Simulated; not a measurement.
# Structure of Cs₂InAgCl₆

Cs₂InAgCl₆ (space group Fm3̄m, No. 225); a = 10.423 Å. Cell and atoms were relaxed with r²SCAN with rVV10 dispersion.

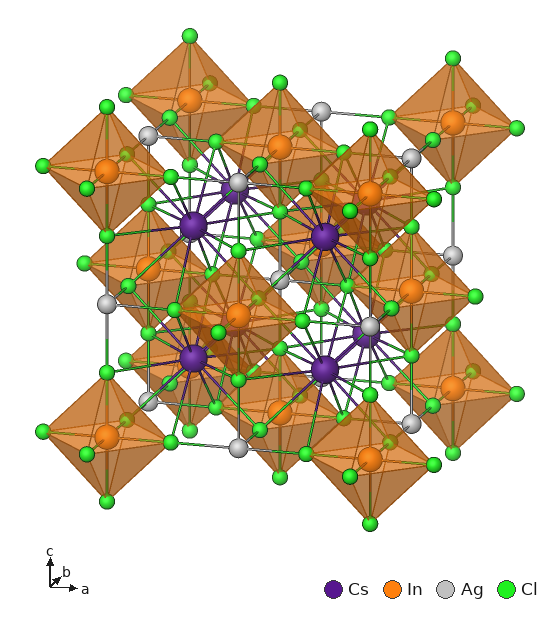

The In atoms sit inside the shaded polyhedra. Thin lines mark the conventional cell. Atoms beyond the cell are drawn where they complete the neighbours of those inside.

Around each Cs lie twelve Cl, at the corners of a cuboctahedron, 3.69 Å away. Each In has six Cl neighbours, 2.53 Å away, at the corners of a regular octahedron. Each Ag has six Cl neighbours, 2.68 Å away, at the corners of a regular octahedron. The CsCl₁₂ cuboctahedra share faces and corners with one another. No two InCl₆ octahedra have an atom in common. Each Cl is bound to one Ag, four Cs and one In. The bonds link all atoms into one three-dimensional net.

With 4 formula units in a cell of 1132.3 Å³ the density is 4.11 g/cm³.

The run (cell relaxation, r2SCAN+rVV10, Cs2InAgCl6, 10 atoms, k-mesh 4×4×4, cutoff 500 eV) took 23 s on 8 threads of AMD EPYC 7B13 (Zen 3), shared host.
